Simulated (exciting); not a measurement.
Consider In2O3, space group R-3c.

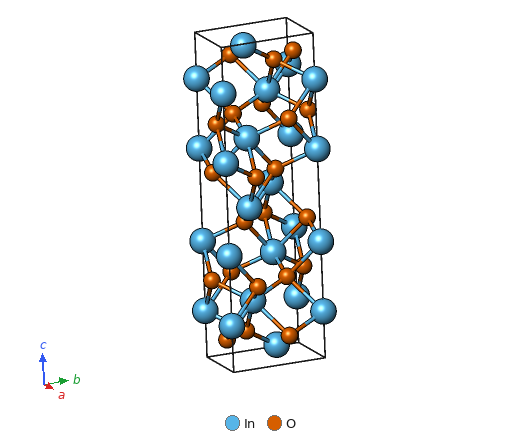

The structure (indium blue, oxygen orange). Some periodic images of atoms are drawn too.

```xyz
10
Lattice="2.7435 1.5840 4.8367 -2.7435 1.5840 4.8367 0.0000 -3.1679 4.8367" Properties=species:S:1:pos:R:3 pbc="T T T"
In    0.0000    0.0000   12.4396
In    0.0000    0.0000    9.3254
In    0.0000    0.0000    2.0704
In    0.0000    0.0000    5.1846
O    -1.9259   -0.1679    6.0458
O     0.8176    1.7519    6.0458
O     1.1084   -1.5840    6.0458
O     1.9259    0.1679    8.4642
O    -0.8176   -1.7519    8.4642
O    -1.1084    1.5840    8.4642
```

Absorber: atom 5, with 2 In at 2.12 Å and 2 In at 2.26 Å (4-fold, site symmetry 2). Method: exciting, all-electron LAPW+lo, LDA, exchange and screened direct term (singlet BSE), 3×3×3 shifted k points, 42 conduction bands, |G+q| up to 3 bohr⁻¹, full RPA screening with nempty = 76, Lorentzian half width 0.45 eV.

Q: Predict the O K near-edge structure at this level.

Bound core exciton? Undecided on this mesh: the first bright state (over 5 % of the brightest) lies at 0.18 eV from the Kohn–Sham onset and at -0.51 eV from the lowest bare transition of its own mesh. Maxima (height): 2.9 eV (1.00), 7.2 eV (0.64) and 12.1 eV (0.19).

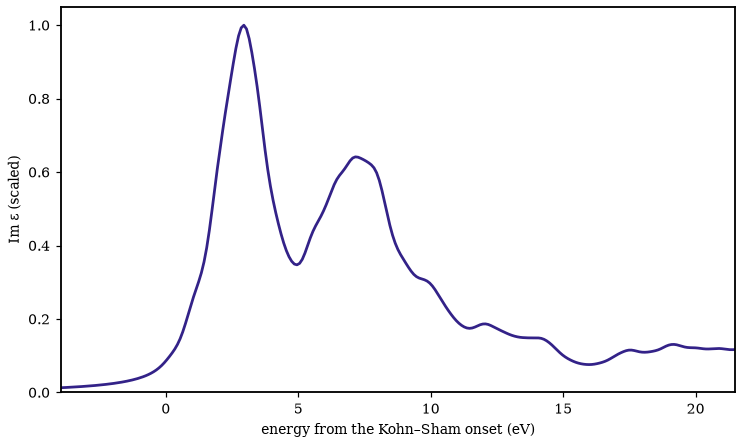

Energy from the Kohn–Sham onset, core level to the lowest empty state found on the meshes used; Im ε in relative units.

Binding energies aren't converged on 27 k points, and fine structure above the first lines is partly noise of the mesh. Exchange and the short-range direct term aren't converged in the kernel cutoff. The zero comes from the unshifted 3×3×3 ground-state mesh; it is exact only where the band minimum lies on that mesh. The structure is a published determination, not relaxed.

Wall times in the study that this comes from, which may hold more runs than are used here (exciting, LDA, LAPW, In2O3, 10 atoms, k-mesh 3×3×3), all on 2 MPI ranks of Arm Neoverse V1, shared host:

| run | empty bands | runs | wall time |
| --- | --- | --- | --- |
| SCF | – | 2 | 2.6 to 2.8 min each |
| core-level BSE | 42 | 1 | 38 min |

Each time is that of one step. Some steps read the files of earlier runs, which need not all be listed here.

[Banner, clock and machine lines of the logs are left out without a mark of their own.]

[Logs are printed without paths, hosts, clocks, repeated set-up lines and the standing remarks that a program may print on its own settings, such as how far it seeks lower states.]

[Hosts, paths, dates, database ids (printed as entryN), source tags and the programs' standing remarks are cut or masked in the printed files.]
